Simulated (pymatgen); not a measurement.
# Pb₂O: X-ray and neutron lines compared

Pb₂O (space group Pn3̄m, No. 224); a = 5.380 Å. The two patterns below are simulations from the same structure, for Cu Kα₁ radiation (1.5406 Å) and neutrons of 1 Å (without magnetic scattering). The axis Q = 4π sin θ/λ doesn’t depend on the wavelength, so lines of the same planes stand at the same place.

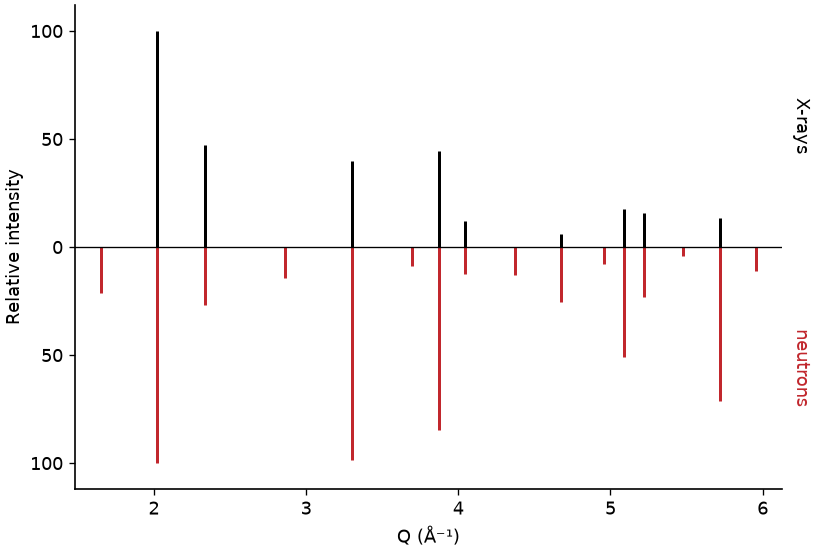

(111), at d = 3.106 Å, is the strongest line with both in the range shown. (220) goes from 40 % with X-rays to 98 % with neutrons. X-rays scatter from electrons, so Pb with 82 of them outweighs O with 8, and the atoms' scattering falls off towards high Q. Neutrons scatter from nuclei, without such a fall-off, and with scattering lengths that have nothing to do with the number of electrons: 9.4 fm for Pb and 5.8 fm for O. The X-ray pattern was computed with B factors of 0.4 to 0.8 Å², the neutron pattern with the atoms at rest. Both patterns are scaled to their strongest line in the range shown; lines under about 2 % are missing.

Run times and hardware (pymatgen, Pb2O), all on 1 thread of Arm Neoverse V2, shared host:

| run | wall time |
| --- | --- |
| X-ray powder pattern | 1.4 s |
| neutron powder pattern | 1.4 s |
